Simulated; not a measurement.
# InO₂ (doublet): r2SCANh, r2SCAN0 over a scan of the distance In1–O2, def2-SVP

How well do these functionals follow the top wave-function level for InO₂ (doublet) over a scan of the distance In1–O2?

Program: an electronic-structure code, Gaussian basis. Level of theory: def2-SVP, all electrons in the functionals. These are calculated values, not measurements.

Plan: r2SCANh, r2SCAN0, at 1.520 Å; 1.699 Å; 1.862 Å; 2.088 Å; 2.311 Å; 2.607 Å; 2.960 Å; 3.379 Å; 4.047 Å; 4.953 Å; 6.468 Å.

28 further runs of the same task are left out: 8 for a known fault of the program, 2 for a mislabelled method, 14 that didn't finish, 4 set aside as unsound or not needed.

**1. The system**

The geometry derives from a PBE0/def2-TZVP stationary point (not a proven minimum). One bond is set to the value named and the two fragments are kept rigid. No spin-orbit coupling is included. Elements past krypton take def2 core potentials.

3 atoms, charge 0, spin multiplicity 2.

Atoms are counted from 1 here; the program's logs count them from 0.

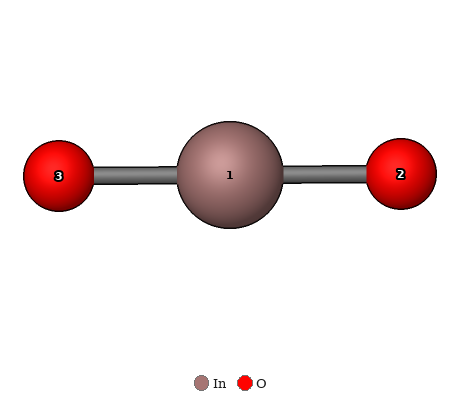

The structure; indium brown, oxygen red; atoms are numbered from 1 in the order of the file.

No dispersion term is added.

The geometry shown and the zero of energy belong to the point 1.862 Å. The yardstick, UCCSD(T), and other wave-function levels (R restricted, U unrestricted, valence and pair active spaces) come from earlier runs.

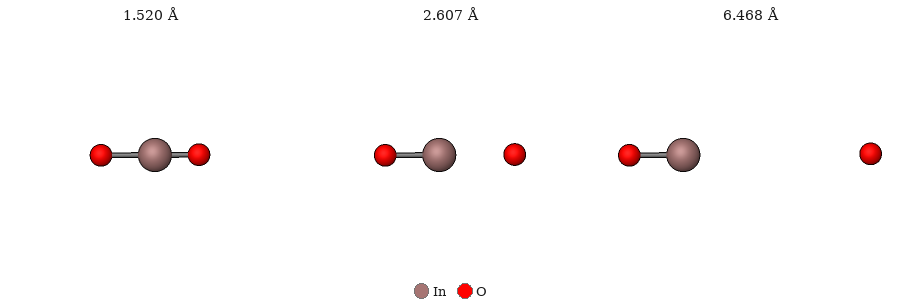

Three points of the scan; sticks are drawn by distance.

**2. r2SCANh, 1.520 Å**

in.yaml reads:

```yaml
crystal:
  periodic: [false, false, false]
  atoms:
    - {symbol: In, position_ang: [0.000000, 0.000000, -0.114115]}
    - {symbol: O, position_ang: [0.000000, 0.000000, -1.634115]}
    - {symbol: O, position_ang: [0.000000, 0.000000, 1.748230]}
basis:
  gaussian: {orbitals: def2-SVP}
magnetization: {spin_polarized: true, initial_magnetization: 1}
hamiltonian: {xc: {name: r2SCANh}}
```

The run is started by

```
$ dft run in.yaml --threads 1 --pin off --events-out ev --progress --plain --max-ram 2393MiB
```

What it wrote:

```text
Functional definition: r2SCANh
  name "r2SCANh"
  cite "Bursch, Neugebauer, Ehlert & Grimme, J. Chem. Phys. 156, 134105 (2022) doi:10.1063/5.0086040"
  cite "Furness, Kaplan, Ning, Perdew & Sun, J. Phys. Chem. Lett. 11, 8208 (2020) doi:10.1021/acs.jpclett.0c02405"
  cite "Furness, Kaplan, Ning, Perdew & Sun, J. Phys. Chem. Lett. 11, 9248 (2020) doi:10.1021/acs.jpclett.0c03077"
  parent r2scan
  parameter a = 0.1
  parameter k0 = 0.174
  parameter k1 = 0.065
  parameter a1 = 4.9479
  exchange = (1 - a)*r2scan_x(k0 = k0, k1 = k1, a1 = a1) + a*exact_x
  correlation = r2scan_c
596 factors; integrals over basis functions are off by at most 2.4e-4 eV
mean field evaluation 1: about -9245.9228 eV, gradient 5.2e1 eV
mean field evaluation 2: about -9128.3745 eV, gradient 1.4e2 eV
mean field evaluation 4: about -9256.2154 eV, gradient 8.8e0 eV
mean field evaluation 8: about -9256.6118 eV, gradient 5.8e-1 eV
mean field evaluation 16: about -9256.6134 eV, gradient 1.6e-4 eV
mean field -9256.61339324 eV, -340.1742678436 hartree, gradient 7.0e-5 eV, S^2 0.762222; 1 other end points of the search recorded, 0 dependent functions left out
reference -9256.61341312 eV, -340.1742685744 hartree; 19, 18 occupied and 35, 36 virtual orbitals, 596 factors
Total energy: -9256.61341312 eV, -340.1742685744 hartree
```

Run time: 3.8 s. Hardware: 1 thread of Intel Xeon Platinum 8375C at 2.90GHz, shared host.

From the report: ⟨S²⟩ of the determinant 0.762 (pure doublet: 0.75).

**3. r2SCANh, 1.699 Å**

in.yaml reads:

```yaml
crystal:
  periodic: [false, false, false]
  atoms:
    - {symbol: In, position_ang: [0.000000, 0.000000, -0.054448]}
    - {symbol: O, position_ang: [0.000000, 0.000000, -1.753448]}
    - {symbol: O, position_ang: [0.000000, 0.000000, 1.807897]}
basis:
  gaussian: {orbitals: def2-SVP}
magnetization: {spin_polarized: true, initial_magnetization: 1}
hamiltonian: {xc: {name: r2SCANh}}
```

Launched as before.

What it wrote, shortened:

```text
Functional definition: r2SCANh
  name "r2SCANh"
  cite "Bursch, Neugebauer, Ehlert & Grimme, J. Chem. Phys. 156, 134105 (2022) doi:10.1063/5.0086040"
  cite "Furness, Kaplan, Ning, Perdew & Sun, J. Phys. Chem. Lett. 11, 8208 (2020) doi:10.1021/acs.jpclett.0c02405"
  cite "Furness, Kaplan, Ning, Perdew & Sun, J. Phys. Chem. Lett. 11, 9248 (2020) doi:10.1021/acs.jpclett.0c03077"
  parent r2scan
[...]
594 factors; integrals over basis functions are off by at most 2.4e-4 eV
[...]
mean field -9259.28028574 eV, -340.2722743352 hartree, gradient 4.8e-5 eV, S^2 0.779718; 5 other end points of the search recorded, 0 dependent functions left out
reference -9259.28030513 eV, -340.2722750479 hartree; 19, 18 occupied and 35, 36 virtual orbitals, 594 factors
Total energy: -9259.28030513 eV, -340.2722750479 hartree
```

Run time: 5.5 s. Hardware: 1 thread of Intel Xeon Platinum 8375C at 2.90GHz, shared host.

From the report: ⟨S²⟩ of the determinant 0.780 (pure doublet: 0.75).

**4. r2SCANh, 1.862 Å**

in.yaml reads:

```yaml
crystal:
  periodic: [false, false, false]
  atoms:
    - {symbol: In, position_ang: [0.000000, 0.000000, 0.000000]}
    - {symbol: O, position_ang: [0.000000, 0.000000, -1.862345]}
    - {symbol: O, position_ang: [0.000000, 0.000000, 1.862345]}
basis:
  gaussian: {orbitals: def2-SVP}
magnetization: {spin_polarized: true, initial_magnetization: 1}
hamiltonian: {xc: {name: r2SCANh}}
```

Same command.

What it wrote, shortened:

```text
Functional definition: r2SCANh
  name "r2SCANh"
  cite "Bursch, Neugebauer, Ehlert & Grimme, J. Chem. Phys. 156, 134105 (2022) doi:10.1063/5.0086040"
  cite "Furness, Kaplan, Ning, Perdew & Sun, J. Phys. Chem. Lett. 11, 8208 (2020) doi:10.1021/acs.jpclett.0c02405"
  cite "Furness, Kaplan, Ning, Perdew & Sun, J. Phys. Chem. Lett. 11, 9248 (2020) doi:10.1021/acs.jpclett.0c03077"
  parent r2scan
[...]
591 factors; integrals over basis functions are off by at most 2.4e-4 eV
[...]
mean field -9259.83288829 eV, -340.2925821044 hartree, gradient 2.1e-5 eV, S^2 0.815153; 3 other end points of the search recorded, 0 dependent functions left out
reference -9259.83290720 eV, -340.2925827993 hartree; 19, 18 occupied and 35, 36 virtual orbitals, 591 factors
Total energy: -9259.83290720 eV, -340.2925827993 hartree
```

Wall time 4 s (1 thread of Intel Xeon Platinum 8375C at 2.90GHz, shared host).

From the report: ⟨S²⟩ of the determinant 0.815 (pure doublet: 0.75).

**5. r2SCANh, 2.088 Å**

in.yaml reads:

```yaml
crystal:
  periodic: [false, false, false]
  atoms:
    - {symbol: In, position_ang: [0.000000, 0.000000, -0.075218]}
    - {symbol: O, position_ang: [0.000000, 0.000000, 2.012782]}
    - {symbol: O, position_ang: [0.000000, 0.000000, -1.937563]}
basis:
  gaussian: {orbitals: def2-SVP}
magnetization: {spin_polarized: true, initial_magnetization: 1}
hamiltonian: {xc: {name: r2SCANh}}
```

Same command.

What it wrote, shortened:

```text
Functional definition: r2SCANh
  name "r2SCANh"
  cite "Bursch, Neugebauer, Ehlert & Grimme, J. Chem. Phys. 156, 134105 (2022) doi:10.1063/5.0086040"
  cite "Furness, Kaplan, Ning, Perdew & Sun, J. Phys. Chem. Lett. 11, 8208 (2020) doi:10.1021/acs.jpclett.0c02405"
  cite "Furness, Kaplan, Ning, Perdew & Sun, J. Phys. Chem. Lett. 11, 9248 (2020) doi:10.1021/acs.jpclett.0c03077"
  parent r2scan
[...]
591 factors; integrals over basis functions are off by at most 2.4e-4 eV
[...]
mean field -9259.73147622 eV, -340.2888552796 hartree, gradient 2.9e-5 eV, S^2 0.767957; 6 other end points of the search recorded, 0 dependent functions left out
reference -9259.73149406 eV, -340.2888559353 hartree; 19, 18 occupied and 35, 36 virtual orbitals, 591 factors
Total energy: -9259.73149406 eV, -340.2888559353 hartree
```

Wall time 5.5 s (1 thread of Intel Xeon Platinum 8375C at 2.90GHz, shared host).

From the report: ⟨S²⟩ of the determinant 0.768 (pure doublet: 0.75).

From 1.862 Å: +9.8 kJ/mol.

**6. r2SCANh, 2.311 Å**

in.yaml reads:

```yaml
crystal:
  periodic: [false, false, false]
  atoms:
    - {symbol: In, position_ang: [0.000000, 0.000000, 0.149552]}
    - {symbol: O, position_ang: [0.000000, 0.000000, -2.161448]}
    - {symbol: O, position_ang: [0.000000, 0.000000, 2.011897]}
basis:
  gaussian: {orbitals: def2-SVP}
magnetization: {spin_polarized: true, initial_magnetization: 1}
hamiltonian: {xc: {name: r2SCANh}}
```

Launched as before.

What it wrote, shortened:

```text
Functional definition: r2SCANh
  name "r2SCANh"
  cite "Bursch, Neugebauer, Ehlert & Grimme, J. Chem. Phys. 156, 134105 (2022) doi:10.1063/5.0086040"
  cite "Furness, Kaplan, Ning, Perdew & Sun, J. Phys. Chem. Lett. 11, 8208 (2020) doi:10.1021/acs.jpclett.0c02405"
  cite "Furness, Kaplan, Ning, Perdew & Sun, J. Phys. Chem. Lett. 11, 9248 (2020) doi:10.1021/acs.jpclett.0c03077"
  parent r2scan
[...]
591 factors; integrals over basis functions are off by at most 2.4e-4 eV
[...]
mean field -9259.22799951 eV, -340.2703528519 hartree, gradient 3.1e-5 eV, S^2 0.823362; 3 other end points of the search recorded, 0 dependent functions left out
reference -9259.22801679 eV, -340.2703534868 hartree; 19, 18 occupied and 35, 36 virtual orbitals, 591 factors
Total energy: -9259.22801679 eV, -340.2703534868 hartree
```

Wall time 4.5 s (1 thread of Intel Xeon Platinum 8375C at 2.90GHz, shared host).

From the report: ⟨S²⟩ of the determinant 0.823 (pure doublet: 0.75).

From 1.862 Å: +58.4 kJ/mol.

**7. r2SCANh, 2.607 Å**

in.yaml reads:

```yaml
crystal:
  periodic: [false, false, false]
  atoms:
    - {symbol: In, position_ang: [0.000000, 0.000000, 0.248218]}
    - {symbol: O, position_ang: [0.000000, 0.000000, -2.358782]}
    - {symbol: O, position_ang: [0.000000, 0.000000, 2.110563]}
basis:
  gaussian: {orbitals: def2-SVP}
magnetization: {spin_polarized: true, initial_magnetization: 1}
hamiltonian: {xc: {name: r2SCANh}}
```

Same command.

What it wrote, shortened:

```text
Functional definition: r2SCANh
  name "r2SCANh"
  cite "Bursch, Neugebauer, Ehlert & Grimme, J. Chem. Phys. 156, 134105 (2022) doi:10.1063/5.0086040"
  cite "Furness, Kaplan, Ning, Perdew & Sun, J. Phys. Chem. Lett. 11, 8208 (2020) doi:10.1021/acs.jpclett.0c02405"
  cite "Furness, Kaplan, Ning, Perdew & Sun, J. Phys. Chem. Lett. 11, 9248 (2020) doi:10.1021/acs.jpclett.0c03077"
  parent r2scan
[...]
591 factors; integrals over basis functions are off by at most 2.9e-4 eV
[...]
mean field -9258.50821591 eV, -340.2439012923 hartree, gradient 2.9e-5 eV, S^2 1.200192; 4 other end points of the search recorded, 0 dependent functions left out
reference -9258.50823258 eV, -340.2439019050 hartree; 19, 18 occupied and 35, 36 virtual orbitals, 591 factors
Total energy: -9258.50823258 eV, -340.2439019050 hartree
```

Wall time 7.5 s (1 thread of Intel Xeon Platinum 8375C at 2.90GHz, shared host).

From the report: ⟨S²⟩ of the determinant 1.200 (pure doublet: 0.75).

From 1.862 Å: +127.8 kJ/mol.

**8. r2SCANh, 2.960 Å**

in.yaml reads:

```yaml
crystal:
  periodic: [false, false, false]
  atoms:
    - {symbol: In, position_ang: [0.000000, 0.000000, 0.365885]}
    - {symbol: O, position_ang: [0.000000, 0.000000, -2.594115]}
    - {symbol: O, position_ang: [0.000000, 0.000000, 2.228230]}
basis:
  gaussian: {orbitals: def2-SVP}
magnetization: {spin_polarized: true, initial_magnetization: 1}
hamiltonian: {xc: {name: r2SCANh}}
```

Same command.

What it wrote, shortened:

```text
Functional definition: r2SCANh
  name "r2SCANh"
  cite "Bursch, Neugebauer, Ehlert & Grimme, J. Chem. Phys. 156, 134105 (2022) doi:10.1063/5.0086040"
  cite "Furness, Kaplan, Ning, Perdew & Sun, J. Phys. Chem. Lett. 11, 8208 (2020) doi:10.1021/acs.jpclett.0c02405"
  cite "Furness, Kaplan, Ning, Perdew & Sun, J. Phys. Chem. Lett. 11, 9248 (2020) doi:10.1021/acs.jpclett.0c03077"
  parent r2scan
[...]
591 factors; integrals over basis functions are off by at most 3.2e-4 eV
[...]
mean field -9258.01407223 eV, -340.2257418470 hartree, gradient 7.5e-6 eV, S^2 1.526404; 7 other end points of the search recorded, 0 dependent functions left out
reference -9258.01408829 eV, -340.2257424374 hartree; 19, 18 occupied and 35, 36 virtual orbitals, 591 factors
Total energy: -9258.01408829 eV, -340.2257424374 hartree
```

Wall time 14 s (1 thread of Intel Xeon Platinum 8375C at 2.90GHz, shared host).

From the report: ⟨S²⟩ of the determinant 1.526 (pure doublet: 0.75). The determinant is far from a pure spin state, so its energy mixes those of several spin states (harmless only where they are near-degenerate, as at dissociation).

From 1.862 Å: +175.5 kJ/mol.

**9. r2SCANh, 3.379 Å**

in.yaml reads:

```yaml
crystal:
  periodic: [false, false, false]
  atoms:
    - {symbol: In, position_ang: [0.000000, 0.000000, 0.505552]}
    - {symbol: O, position_ang: [0.000000, 0.000000, -2.873448]}
    - {symbol: O, position_ang: [0.000000, 0.000000, 2.367897]}
basis:
  gaussian: {orbitals: def2-SVP}
magnetization: {spin_polarized: true, initial_magnetization: 1}
hamiltonian: {xc: {name: r2SCANh}}
```

Launched as before.

What it wrote, shortened:

```text
Functional definition: r2SCANh
  name "r2SCANh"
  cite "Bursch, Neugebauer, Ehlert & Grimme, J. Chem. Phys. 156, 134105 (2022) doi:10.1063/5.0086040"
  cite "Furness, Kaplan, Ning, Perdew & Sun, J. Phys. Chem. Lett. 11, 8208 (2020) doi:10.1021/acs.jpclett.0c02405"
  cite "Furness, Kaplan, Ning, Perdew & Sun, J. Phys. Chem. Lett. 11, 9248 (2020) doi:10.1021/acs.jpclett.0c03077"
  parent r2scan
[...]
591 factors; integrals over basis functions are off by at most 2.6e-4 eV
[...]
mean field -9257.74699174 eV, -340.2159268203 hartree, gradient 7.7e-6 eV, S^2 1.682948; 10 other end points of the search recorded, 0 dependent functions left out
reference -9257.74700775 eV, -340.2159274084 hartree; 19, 18 occupied and 35, 36 virtual orbitals, 591 factors
Total energy: -9257.74700775 eV, -340.2159274084 hartree
```

Run time: 25 s. Hardware: 1 thread of Intel Xeon Platinum 8375C at 2.90GHz, shared host.

From the report: ⟨S²⟩ of the determinant 1.683 (pure doublet: 0.75). The determinant is far from a pure spin state, so its energy mixes those of several spin states (harmless only where they are near-degenerate, as at dissociation).

From 1.862 Å: +201.3 kJ/mol.

**10. r2SCANh, 4.047 Å**

in.yaml reads:

```yaml
crystal:
  periodic: [false, false, false]
  atoms:
    - {symbol: In, position_ang: [0.000000, 0.000000, 0.728218]}
    - {symbol: O, position_ang: [0.000000, 0.000000, -3.318782]}
    - {symbol: O, position_ang: [0.000000, 0.000000, 2.590563]}
basis:
  gaussian: {orbitals: def2-SVP}
magnetization: {spin_polarized: true, initial_magnetization: 1}
hamiltonian: {xc: {name: r2SCANh}}
```

The command is unchanged.

What it wrote, shortened:

```text
Functional definition: r2SCANh
  name "r2SCANh"
  cite "Bursch, Neugebauer, Ehlert & Grimme, J. Chem. Phys. 156, 134105 (2022) doi:10.1063/5.0086040"
  cite "Furness, Kaplan, Ning, Perdew & Sun, J. Phys. Chem. Lett. 11, 8208 (2020) doi:10.1021/acs.jpclett.0c02405"
  cite "Furness, Kaplan, Ning, Perdew & Sun, J. Phys. Chem. Lett. 11, 9248 (2020) doi:10.1021/acs.jpclett.0c03077"
  parent r2scan
[...]
591 factors; integrals over basis functions are off by at most 3.4e-4 eV
[...]
mean field -9257.60882883 eV, -340.2108494269 hartree, gradient 2.5e-6 eV, S^2 1.771524; 5 other end points of the search recorded, 0 dependent functions left out
reference -9257.60884531 eV, -340.2108500325 hartree; 19, 18 occupied and 35, 36 virtual orbitals, 591 factors
Total energy: -9257.60884531 eV, -340.2108500325 hartree
```

It took 31 s on 1 thread of Intel Xeon Platinum 8375C at 2.90GHz, shared host.

From the report: ⟨S²⟩ of the determinant 1.772 (pure doublet: 0.75). The determinant is far from a pure spin state, so its energy mixes those of several spin states (harmless only where they are near-degenerate, as at dissociation).

From 1.862 Å: +214.6 kJ/mol.

**11. r2SCANh, 4.953 Å**

in.yaml reads:

```yaml
crystal:
  periodic: [false, false, false]
  atoms:
    - {symbol: In, position_ang: [0.000000, 0.000000, 1.030218]}
    - {symbol: O, position_ang: [0.000000, 0.000000, -3.922782]}
    - {symbol: O, position_ang: [0.000000, 0.000000, 2.892563]}
basis:
  gaussian: {orbitals: def2-SVP}
magnetization: {spin_polarized: true, initial_magnetization: 1}
hamiltonian: {xc: {name: r2SCANh}}
```

Launched as before.

What it wrote, shortened:

```text
Functional definition: r2SCANh
  name "r2SCANh"
  cite "Bursch, Neugebauer, Ehlert & Grimme, J. Chem. Phys. 156, 134105 (2022) doi:10.1063/5.0086040"
  cite "Furness, Kaplan, Ning, Perdew & Sun, J. Phys. Chem. Lett. 11, 8208 (2020) doi:10.1021/acs.jpclett.0c02405"
  cite "Furness, Kaplan, Ning, Perdew & Sun, J. Phys. Chem. Lett. 11, 9248 (2020) doi:10.1021/acs.jpclett.0c03077"
  parent r2scan
[...]
591 factors; integrals over basis functions are off by at most 5.0e-4 eV
[...]
mean field -9257.58200262 eV, -340.2098635819 hartree, gradient 5.4e-6 eV, S^2 1.771680; 5 other end points of the search recorded, 0 dependent functions left out
reference -9257.58201880 eV, -340.2098641765 hartree; 19, 18 occupied and 35, 36 virtual orbitals, 591 factors
Total energy: -9257.58201880 eV, -340.2098641765 hartree
```

Run time: 45 s. Hardware: 1 thread of Intel Xeon Platinum 8375C at 2.90GHz, shared host.

From the report: ⟨S²⟩ of the determinant 1.772 (pure doublet: 0.75). The determinant is far from a pure spin state, so its energy mixes those of several spin states (harmless only where they are near-degenerate, as at dissociation).

From 1.862 Å: +217.2 kJ/mol.

**12. r2SCANh, 6.468 Å**

in.yaml reads:

```yaml
crystal:
  periodic: [false, false, false]
  atoms:
    - {symbol: In, position_ang: [0.000000, 0.000000, -1.535218]}
    - {symbol: O, position_ang: [0.000000, 0.000000, 4.932782]}
    - {symbol: O, position_ang: [0.000000, 0.000000, -3.397563]}
basis:
  gaussian: {orbitals: def2-SVP}
magnetization: {spin_polarized: true, initial_magnetization: 1}
hamiltonian: {xc: {name: r2SCANh}}
```

Launched as before.

What it wrote, shortened:

```text
Functional definition: r2SCANh
  name "r2SCANh"
  cite "Bursch, Neugebauer, Ehlert & Grimme, J. Chem. Phys. 156, 134105 (2022) doi:10.1063/5.0086040"
  cite "Furness, Kaplan, Ning, Perdew & Sun, J. Phys. Chem. Lett. 11, 8208 (2020) doi:10.1021/acs.jpclett.0c02405"
  cite "Furness, Kaplan, Ning, Perdew & Sun, J. Phys. Chem. Lett. 11, 9248 (2020) doi:10.1021/acs.jpclett.0c03077"
  parent r2scan
[...]
591 factors; integrals over basis functions are off by at most 2.5e-4 eV
[...]
mean field -9257.56621702 eV, -340.2092834716 hartree, gradient 1.2e-6 eV, S^2 1.771666; 7 other end points of the search recorded, 0 dependent functions left out
reference -9257.56623348 eV, -340.2092840768 hartree; 19, 18 occupied and 35, 36 virtual orbitals, 591 factors
Total energy: -9257.56623348 eV, -340.2092840768 hartree
```

Wall time 41 s (1 thread of Intel Xeon Platinum 8375C at 2.90GHz, shared host).

From the report: ⟨S²⟩ of the determinant 1.772 (pure doublet: 0.75). The determinant is far from a pure spin state, so its energy mixes those of several spin states (harmless only where they are near-degenerate, as at dissociation).

From 1.862 Å: +218.7 kJ/mol.

**13. r2SCAN0, 1.520 Å**

in.yaml reads:

```yaml
crystal:
  periodic: [false, false, false]
  atoms:
    - {symbol: In, position_ang: [0.000000, 0.000000, -0.114115]}
    - {symbol: O, position_ang: [0.000000, 0.000000, -1.634115]}
    - {symbol: O, position_ang: [0.000000, 0.000000, 1.748230]}
basis:
  gaussian: {orbitals: def2-SVP}
magnetization: {spin_polarized: true, initial_magnetization: 1}
hamiltonian: {xc: {name: r2SCAN0}}
```

Launched as before.

What it wrote, shortened:

```text
Functional definition: r2SCAN0
  name "r2SCAN0"
  cite "Bursch, Neugebauer, Ehlert & Grimme, J. Chem. Phys. 156, 134105 (2022) doi:10.1063/5.0086040"
  cite "Furness, Kaplan, Ning, Perdew & Sun, J. Phys. Chem. Lett. 11, 8208 (2020) doi:10.1021/acs.jpclett.0c02405"
  cite "Furness, Kaplan, Ning, Perdew & Sun, J. Phys. Chem. Lett. 11, 9248 (2020) doi:10.1021/acs.jpclett.0c03077"
  parent r2scan
[...]
596 factors; integrals over basis functions are off by at most 2.4e-4 eV
[...]
mean field -9255.49682894 eV, -340.1332348626 hartree, gradient 6.5e-5 eV, S^2 0.760661; 1 other end points of the search recorded, 0 dependent functions left out
reference -9255.49684610 eV, -340.1332354931 hartree; 19, 18 occupied and 35, 36 virtual orbitals, 596 factors
Total energy: -9255.49684610 eV, -340.1332354931 hartree
```

Run time: 4.3 s. Hardware: 1 thread of Intel Xeon Platinum 8375C at 2.90GHz, shared host.

From the report: ⟨S²⟩ of the determinant 0.761 (pure doublet: 0.75).

**14. r2SCAN0, 1.699 Å**

in.yaml reads:

```yaml
crystal:
  periodic: [false, false, false]
  atoms:
    - {symbol: In, position_ang: [0.000000, 0.000000, -0.054448]}
    - {symbol: O, position_ang: [0.000000, 0.000000, -1.753448]}
    - {symbol: O, position_ang: [0.000000, 0.000000, 1.807897]}
basis:
  gaussian: {orbitals: def2-SVP}
magnetization: {spin_polarized: true, initial_magnetization: 1}
hamiltonian: {xc: {name: r2SCAN0}}
```

The command is unchanged.

What it wrote, shortened:

```text
Functional definition: r2SCAN0
  name "r2SCAN0"
  cite "Bursch, Neugebauer, Ehlert & Grimme, J. Chem. Phys. 156, 134105 (2022) doi:10.1063/5.0086040"
  cite "Furness, Kaplan, Ning, Perdew & Sun, J. Phys. Chem. Lett. 11, 8208 (2020) doi:10.1021/acs.jpclett.0c02405"
  cite "Furness, Kaplan, Ning, Perdew & Sun, J. Phys. Chem. Lett. 11, 9248 (2020) doi:10.1021/acs.jpclett.0c03077"
  parent r2scan
[...]
594 factors; integrals over basis functions are off by at most 2.4e-4 eV
[...]
mean field -9258.08212941 eV, -340.2282429023 hartree, gradient 6.4e-5 eV, S^2 0.772811; 3 other end points of the search recorded, 0 dependent functions left out
reference -9258.08214605 eV, -340.2282435140 hartree; 19, 18 occupied and 35, 36 virtual orbitals, 594 factors
Total energy: -9258.08214605 eV, -340.2282435140 hartree
```

Wall time 4.5 s (1 thread of Intel Xeon Platinum 8375C at 2.90GHz, shared host).

From the report: ⟨S²⟩ of the determinant 0.773 (pure doublet: 0.75).

[end of part 1 of 2]
